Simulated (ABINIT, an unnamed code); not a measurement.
# Cs2LiGaF6 (P-3m1): G0W0 on several meshes in ABINIT

Wanted: mesh dependence and cost of G0W0 for Cs2LiGaF6 (P-3m1).

Calculated with ABINIT 10.8.3; LDA and many-body steps on it, plane waves.

## Step 1: The structure

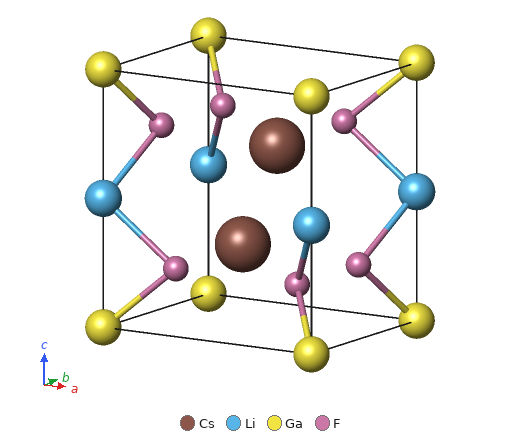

The cell as given, slightly off an axis (caesium brown, lithium blue, gallium yellow, fluorine pink). Bonds to atoms that aren't drawn are left out. Some periodic images of atoms are drawn too.

The cell and positions come from the Crystallography Open Database and are kept as given unless a step says otherwise. Spin-orbit coupling is left out unless a step names it.

## Step 2: Empty states on the mesh, 3×3×2 mesh, 340 bands

This step: ABINIT 10.8.3; DFT, LDA, plane waves, norm-conserving pseudopotentials.

The sums over transitions need many empty states on a uniform mesh; this step solves for them.

The input, run.abi:

```
acell 3*1.0 Angstrom
rprim 
  6.248999999972 0.000000000007 0.000000000000
  -3.124499999992 5.411792748221 0.000000000000
  0.000000000000 0.000000000000 5.086000000000
ntypat 4
znucl 55 3 31 9
natom 10
typat 1 1 2 3 4 4 4 4 4 4
xred 
  0.333333333333 0.666666666667 0.269900000000
  0.666666666667 0.333333333333 0.730100000000
  0.000000000000 0.000000000000 0.500000000000
  0.000000000000 0.000000000000 0.000000000000
  0.139000000000 0.278000000000 0.761800000000
  0.722000000000 0.861000000000 0.761800000000
  0.139000000000 0.861000000000 0.761800000000
  0.278000000000 0.139000000000 0.238200000000
  0.861000000000 0.722000000000 0.238200000000
  0.861000000000 0.139000000000 0.238200000000
pp_dirpath "pseudos"
pseudos "Cs.upf, Li.upf, Ga.upf, F.upf"
ecut 45
ngkpt 3 3 2
nshiftk 1
shiftk 0 0 0
kptopt 1
chksymbreak 0
iscf -2
irdden 1
istwfk *1
nband 340
nbdbuf 30
tolwfr 1e-09
nstep 60
prtvol 0
indata_prefix "in"
outdata_prefix "out"
tmpdata_prefix "tmp"
```

Launch:

```bash
> OMP_NUM_THREADS=1 mpirun -n 4 abinit run.abi > log
```

Numbers of over 12 decimals in the logs are rounded to 6 here.

The program printed:

```text
.Version 10.8.3 of ABINIT. v10.8.2 released Aug 2026.

 Symmetries : space group P-3 m 1 (#164); Bravais hP (primitive hexag.)
[... echo of the input left out ...]
== DATASET  1 ==================================================================
-   mpi_nproc: 4, omp_nthreads: 1 (-1 if OMP is not activated)

--- !DatasetInfo
iteration_state: {dtset: 1, }
dimensions: {natom: 10, nkpt: 6, mband: 340, nsppol: 1, nspinor: 1, nspden: 1, mpw: 16782, }
cutoff_energies: {ecut:  45.0, pawecutdg:  -1.0, }
[...]
2.81895    2.81895    2.83304    2.83306    2.84896    2.84896    2.84905    2.85025
   2.87240    2.87242    2.88174    2.88180    2.88995    2.89399    2.89758    2.89765
   2.90004    2.91622    2.94106    2.94462
 prteigrs : prtvol=0 or 1, do not print more k-points.

== END DATASET(S) ==============================================================
================================================================================

 -outvars: echo values of variables after computation  --------
            nband         340
             nkpt           6
          spgroup         164
 [... the other variables as echoed above ...]

 Calculation completed.
```

Elapsed: 13 min, on 4 MPI ranks of Intel Xeon Platinum 8488C (Sapphire Rapids), shared host; peak memory 1.1 GiB.

This step gave:

```yaml
gap: 5.993 eV
k_of_the_valence_top: 0, 0, 0
k_of_the_conduction_bottom: 0, 0, 0
least_direct_gap: 5.993 eV
k_points_computed: 6
lowest_point_of_the_top_converged_band_above_the_valence_top: 72.4171 eV
```

On this mesh the gap is 5.993 eV.

The density comes from a self-consistent run that is not shown.

## Step 3: Screening, 3×3×2 mesh, 151 bands, screening to 141.5 eV

The RPA dielectric matrix is built and inverted for each q.

This step: RPA screening on LDA, plane waves, norm-conserving pseudopotentials.

run.abi: that of step 2 with these lines changed.

```diff
@@ -28,10 +28,11 @@
 chksymbreak 0
-iscf -2
-irdden 1
 istwfk *1
-nband 340
-nbdbuf 30
-tolwfr 1e-09
-nstep 60
-prtvol 0
+occopt 1
+irdwfk 1
+optdriver 3
+nband 151
+ecuteps 5.2
+inclvkb 2
+awtr 1
+symchi 1
 indata_prefix "in"
```

The program printed:

```text
.Version 10.8.3 of ABINIT. v10.8.2 released Aug 2026.

 Symmetries : space group P-3 m 1 (#164); Bravais hP (primitive hexag.)
[... echo of the input left out ...]
== DATASET  1 ==================================================================
-   mpi_nproc: 4, omp_nthreads: 1 (-1 if OMP is not activated)

--- !DatasetInfo
iteration_state: {dtset: 1, }
dimensions: {natom: 10, nkpt: 6, mband: 151, nsppol: 1, nspinor: 1, nspden: 1, mpw: 16782, }
cutoff_energies: {ecut:  45.0, pawecutdg:  -1.0, }
electrons: {nelect:   8.40000000E+01, charge:   0.00000000E+00, occopt:   1.00000000E+00, tsmear:   1.00000000E-02, }

 SCREENING: Calculation of the susceptibility and dielectric matrices

 Based on a program developped by R.W. Godby, V. Olevano, G. Onida, and L. Reining.
 Incorporated in ABINIT by V. Olevano, G.-M. Rignanese, and M. Torrent.
.Using double precision arithmetic ; gwpc =  8

[... cell and pseudopotentials left out ...]
--------------------------------------------------------------------------------

 ==== K-mesh for the wavefunctions ====
 Number of points in the irreducible wedge :     6
[... list of points left out ...]
 Together with 12 symmetry operations and time-reversal symmetry
 yields    18 points in the full Brillouin Zone.

 ==== Q-mesh for the screening function ====
 Number of points in the irreducible wedge :     6
[... list of points left out ...]
 Together with 12 symmetry operations and time-reversal symmetry
 yields    18 points in the full Brillouin Zone.

 setmesh: FFT mesh size selected  =    45x   45x   40
          total number of points  =        81000

 vcoul_init : cutoff-mode = AUXILIARY_FUNCTION
 q-points for optical limit:   1
     1)      0.000010    0.000020    0.000030

- screening: taking advantage of time-reversal symmetry
- Maximum band index for partially occupied states nbvw = 42
- Remaining bands to be divided among processors   nbcw = 109
- Number of bands treated by each node ~27

 Number of electrons calculated from density =   84.0000; Expected =   84.0000
 average of density, n =  0.072369
 r_s =    1.4886
 omega_plasma =   25.9497 [eV]

 calculating chi0 at frequencies [eV] :
  1    0.000000E+00    0.000000E+00
  2    0.000000E+00    2.594973E+01

--------------------------------------------------------------------------------
  q-point number  1        q = ( 0.000000, 0.000000, 0.000000) [r.l.u.]
--------------------------------------------------------------------------------
[... chi0 elements left out ...]
 For q-point:  0.000010 0.000020 0.000030
  dielectric constant =   2.1900
  dielectric constant without local fields =   2.4625

  Average fulfillment of the sum rule on Im[epsilon] for q-point    1 :     35.05  [%]
[... wings left out ...]
  q-point number  2        q = ( 0.333333, 0.000000, 0.000000) [r.l.u.]
--------------------------------------------------------------------------------
[... chi0 elements left out ...]
  Average fulfillment of the sum rule on Im[epsilon] for q-point    2 :     41.78  [%]

 [... 4 further q-points ...]
```

It took 4.6 min on 4 MPI ranks; peak memory 4.2 GiB.

Numbers from this step:

* ε∞ with local fields, on this mesh, along the program's q direction: 2.19
* the same without local fields: 2.462
* plasma frequency: 25.95 eV
* plane waves in the screening matrix: 645

Local fields lower ε∞ by 11 %. On a Γ-centred mesh this coarse the value itself is usually too large, while a short band sum pulls it down.

## Step 4: 3×3×2

The self-energy is evaluated for the states that the input lists, and the levels follow from it, in one-shot runs by the linearised quasiparticle equation.

This step: G0W0 on LDA, plane waves, norm-conserving pseudopotentials.

run.abi: that of step 3 with these lines changed.

```diff
@@ -31,8 +31,15 @@
 irdwfk 1
-optdriver 3
+optdriver 4
 nband 151
+gwcalctyp 0
+ecutsigx 45
+symsigma 1
+nkptgw 1
+kptgw 
+  0.0000000000 0.0000000000 0.0000000000
+bdgw 
+  40 44
 ecuteps 5.2
-inclvkb 2
-awtr 1
-symchi 1
+irdscr 1
+ppmodel 1
 indata_prefix "in"
```

The program printed:

```text
.Version 10.8.3 of ABINIT. v10.8.2 released Aug 2026.

 Symmetries : space group P-3 m 1 (#164); Bravais hP (primitive hexag.)
[... echo of the input left out ...]
== DATASET  1 ==================================================================
-   mpi_nproc: 4, omp_nthreads: 1 (-1 if OMP is not activated)

--- !DatasetInfo
iteration_state: {dtset: 1, }
dimensions: {natom: 10, nkpt: 6, mband: 151, nsppol: 1, nspinor: 1, nspden: 1, mpw: 16782, }
cutoff_energies: {ecut:  45.0, pawecutdg:  -1.0, }
electrons: {nelect:   8.40000000E+01, charge:   0.00000000E+00, occopt:   1.00000000E+00, tsmear:   1.00000000E-02, }

 SIGMA: Calculation of the GW corrections

 Based on a program developped by R.W. Godby, V. Olevano, G. Onida, and L. Reining.
 Incorporated in ABINIT by V. Olevano, G.-M. Rignanese, and M. Torrent.
.Using double precision arithmetic ; gwpc =  8

[... cell and pseudopotentials left out ...]
--------------------------------------------------------------------------------

 ==== K-mesh for the wavefunctions ====
 Number of points in the irreducible wedge :     6
[... list of points left out ...]
 Together with 12 symmetry operations and time-reversal symmetry
 yields    18 points in the full Brillouin Zone.

 ==== Q-mesh for screening function ====
 Number of points in the irreducible wedge :     6
[... list of points left out ...]
 Together with 12 symmetry operations and time-reversal symmetry
 yields    18 points in the full Brillouin Zone.

 vcoul_init : cutoff-mode = AUXILIARY_FUNCTION
 q-points for optical limit:   1
     1)      0.000010    0.000020    0.000030
 setmesh: FFT mesh size selected  =    64x   64x   60
          total number of points  =       245760

 Number of electrons calculated from density =   84.0000; Expected =   84.0000
 average of density, n =  0.072369
 r_s =    1.4886
 omega_plasma =   25.9497 [eV]

 === KS Band Gaps ===
  >>>> For spin  1
   Minimum direct gap =   5.9934 [eV], located at k-point      :   0.0000  0.0000  0.0000
   Fundamental gap    =   5.9934 [eV], Top of valence bands at :   0.0000  0.0000  0.0000
                                       Bottom of conduction at :   0.0000  0.0000  0.0000
 SIGMA fundamental parameters:
 PLASMON POLE MODEL  1
 number of plane-waves for SigmaX                16679
 number of plane-waves for SigmaC and W            645
 number of plane-waves for wavefunctions         16679
 number of bands                                   151
 number of independent spin polarizations            1
 number of spinorial components                      1
 number of k-points in IBZ                           6
 number of q-points in IBZ                           6
 number of symmetry operations                      12
 number of k-points in BZ                           18
 number of q-points in BZ                           18
 number of frequencies for dSigma/dE                 9
 frequency step for dSigma/dE [eV]                0.25
 number of omega for Sigma on real axis              0
 max omega for Sigma on real axis  [eV]           0.00
 zcut for avoiding poles [eV]                     0.10

 EPSILON^-1 parameters (SCR file):
 dimension of the eps^-1 matrix on file            645
 dimension of the eps^-1 matrix used               645
 number of plane-waves for wavefunctions         16679
 number of bands                                   151
 number of q-points in IBZ                           6
 number of frequencies                               2
 number of real frequencies                          1
 number of imag frequencies                          1

 matrix elements of self-energy operator (all in [eV])

 Perturbative Calculation

--- !SelfEnergy_ee
iteration_state: {dtset: 1, }
kpoint     : [   0.000,    0.000,    0.000, ]
spin       : 1
KS_gap     :    5.993
QP_gap     :   10.077
Delta_QP_KS:    4.083
data: !SigmaeeData |
     Band     E0 <VxcDFT>   SigX SigC(E0)      Z dSigC/dE  Sig(E)    E-E0       E
       40  -0.751 -22.267 -30.024   5.464   0.798  -0.253 -24.097  -1.830  -2.581
       41  -0.751 -22.267 -30.024   5.464   0.798  -0.253 -24.097  -1.830  -2.581
       42  -0.612 -22.365 -30.250   5.604   0.795  -0.257 -24.180  -1.814  -2.426
       43   5.381 -12.794  -7.850  -2.352   0.876  -0.142 -10.525   2.269   7.650
       44   7.752  -8.880  -4.161  -2.580   0.887  -0.128  -6.983   1.896   9.648

== END DATASET(S) ==============================================================
================================================================================

 -outvars: echo values of variables after computation  --------
           etotal      0.0000000000E+00
            nband         151
             nkpt           6
          spgroup         164
 [... the other variables as echoed above ...]

 Calculation completed.
```

The job ended after 25 s (4 MPI ranks; peak memory 2.5 GiB; 98 s of CPU time).

This step gave:

| Item | Value |
| --- | --- |
| G0W0 gap on the points computed | 10.08 eV |
| starting gap on the mesh | 5.993 eV |
| k of the valence top | 0, 0, 0 |
| k of the conduction bottom | 0, 0, 0 |
| Z at the valence top | 0.795 |
| Z at the conduction bottom | 0.876 |
| least direct G0W0 gap on the computed points | 10.08 eV |

The gap on the mesh goes from 5.99 eV to 10.08 eV, a correction of +4.08 eV.

## Step 5: Empty states on the mesh, 3×3×4 mesh, 165 bands

This step: DFT, LDA, plane waves, norm-conserving pseudopotentials.

run.abi: that of step 4 with these lines changed.

```diff
@@ -23,3 +23,3 @@
 ecut 45
-ngkpt 3 3 2
+ngkpt 3 3 4
 nshiftk 1
@@ -28,18 +28,10 @@
 chksymbreak 0
+iscf -2
+irdden 1
 istwfk *1
-occopt 1
-irdwfk 1
-optdriver 4
-nband 151
-gwcalctyp 0
-ecutsigx 45
-symsigma 1
-nkptgw 1
-kptgw 
-  0.0000000000 0.0000000000 0.0000000000
-bdgw 
-  40 44
-ecuteps 5.2
-irdscr 1
-ppmodel 1
+nband 165
+nbdbuf 14
+tolwfr 1e-09
+nstep 60
+prtvol 0
 indata_prefix "in"
```

The program printed:

```text
.Version 10.8.3 of ABINIT. v10.8.2 released Aug 2026.

 Symmetries : space group P-3 m 1 (#164); Bravais hP (primitive hexag.)
[... echo of the input left out ...]
== DATASET  1 ==================================================================
-   mpi_nproc: 4, omp_nthreads: 1 (-1 if OMP is not activated)

--- !DatasetInfo
iteration_state: {dtset: 1, }
dimensions: {natom: 10, nkpt: 10, mband: 165, nsppol: 1, nspinor: 1, nspden: 1, mpw: 16782, }
cutoff_energies: {ecut:  45.0, pawecutdg:  -1.0, }
[...]
1.42130    1.42597    1.42597    1.43126    1.43368    1.43368    1.44602    1.44792
   1.44893    1.44893    1.48215    1.48790    1.48790    1.49549    1.49549    1.49679
   1.49871    1.49871    1.52723    1.52728    1.54823
 prteigrs : prtvol=0 or 1, do not print more k-points.

== END DATASET(S) ==============================================================
================================================================================

 -outvars: echo values of variables after computation  --------
            nband         165
             nkpt          10
          spgroup         164
 [... the other variables as echoed above ...]

 Calculation completed.
```

Wall time 6.5 min (4 MPI ranks); peak memory 0.88 GiB; 26 min of CPU time.

Numbers from this step:

- gap: 5.993 eV
- k of the valence top: 0, 0, 0
- k of the conduction bottom: 0, 0, 0
- least direct gap: 5.993 eV
- k points computed: 10
- lowest point of the top converged band, above the valence top: 39.68 eV

On this mesh the gap is 5.993 eV.

## Step 6: Screening, 3×3×4 mesh, 151 bands, screening to 141.5 eV

This step: RPA screening on LDA, plane waves, norm-conserving pseudopotentials.

run.abi: that of step 5 with these lines changed.

```diff
@@ -28,10 +28,11 @@
 chksymbreak 0
-iscf -2
-irdden 1
 istwfk *1
-nband 165
-nbdbuf 14
-tolwfr 1e-09
-nstep 60
-prtvol 0
+occopt 1
+irdwfk 1
+optdriver 3
+nband 151
+ecuteps 5.2
+inclvkb 2
+awtr 1
+symchi 1
 indata_prefix "in"
```

The program printed:

```text
.Version 10.8.3 of ABINIT. v10.8.2 released Aug 2026.

 Symmetries : space group P-3 m 1 (#164); Bravais hP (primitive hexag.)
[... echo of the input left out ...]
== DATASET  1 ==================================================================
-   mpi_nproc: 4, omp_nthreads: 1 (-1 if OMP is not activated)

--- !DatasetInfo
iteration_state: {dtset: 1, }
dimensions: {natom: 10, nkpt: 10, mband: 151, nsppol: 1, nspinor: 1, nspden: 1, mpw: 16782, }
cutoff_energies: {ecut:  45.0, pawecutdg:  -1.0, }
electrons: {nelect:   8.40000000E+01, charge:   0.00000000E+00, occopt:   1.00000000E+00, tsmear:   1.00000000E-02, }

 SCREENING: Calculation of the susceptibility and dielectric matrices

 Based on a program developped by R.W. Godby, V. Olevano, G. Onida, and L. Reining.
 Incorporated in ABINIT by V. Olevano, G.-M. Rignanese, and M. Torrent.
.Using double precision arithmetic ; gwpc =  8

[... cell and pseudopotentials left out ...]
--------------------------------------------------------------------------------

 ==== K-mesh for the wavefunctions ====
 Number of points in the irreducible wedge :    10
[... list of points left out ...]
 Together with 12 symmetry operations and time-reversal symmetry
 yields    36 points in the full Brillouin Zone.

 ==== Q-mesh for the screening function ====
 Number of points in the irreducible wedge :    10
[... list of points left out ...]
 Together with 12 symmetry operations and time-reversal symmetry
 yields    36 points in the full Brillouin Zone.

 setmesh: FFT mesh size selected  =    45x   45x   40
          total number of points  =        81000

 vcoul_init : cutoff-mode = AUXILIARY_FUNCTION
 q-points for optical limit:   1
     1)      0.000010    0.000020    0.000030

- screening: taking advantage of time-reversal symmetry
- Maximum band index for partially occupied states nbvw = 42
- Remaining bands to be divided among processors   nbcw = 109
- Number of bands treated by each node ~27

 Number of electrons calculated from density =   84.0000; Expected =   84.0000
 average of density, n =  0.072369
 r_s =    1.4886
 omega_plasma =   25.9497 [eV]

 calculating chi0 at frequencies [eV] :
  1    0.000000E+00    0.000000E+00
  2    0.000000E+00    2.594973E+01

--------------------------------------------------------------------------------
  q-point number  1        q = ( 0.000000, 0.000000, 0.000000) [r.l.u.]
--------------------------------------------------------------------------------
[... chi0 elements left out ...]
 For q-point:  0.000010 0.000020 0.000030
  dielectric constant =   2.1861
  dielectric constant without local fields =   2.4585

  Average fulfillment of the sum rule on Im[epsilon] for q-point    1 :     35.04  [%]
[... wings left out ...]
  q-point number  2        q = ( 0.333333, 0.000000, 0.000000) [r.l.u.]
--------------------------------------------------------------------------------
[... chi0 elements left out ...]
  Average fulfillment of the sum rule on Im[epsilon] for q-point    2 :     41.78  [%]

 [... 8 further q-points ...]
```

Elapsed: 11 min, on 4 MPI ranks; peak memory 5.8 GiB.

Numbers from this step:

```
ε∞ with local fields, on this mesh, along the program's q direction : 2.186
the same without local fields                                       : 2.458
plasma frequency                                                    : 25.95 eV
plane waves in the screening matrix                                 : 645
```

(Part 1 of 2 ends here.)

[Paths, hosts, dates, memory and timing lines, banners, echoed tables and standing remarks are left out of the program output.]

[Logs are printed without paths, hosts, clocks, repeated set-up lines and the standing remarks that a program may print on its own settings, such as how far it seeks lower states.]

[Runs of the session that timed out or met a known fault of the program may be left out.]

[Hosts, paths, dates, database ids (printed as entryN), source tags and the programs' standing remarks are cut or masked in the printed files.]

[G0W0 gaps are taken among the corrected bands and points alone; a level outside them can change the order at an edge.]

[Where the unnamed code stands beside ABINIT at settings called matched, ABINIT's density can come from a denser mesh and the files from another edition; pairs whose starting gaps differed by over 0.03 eV were left out, so agreement reads better than it is.]
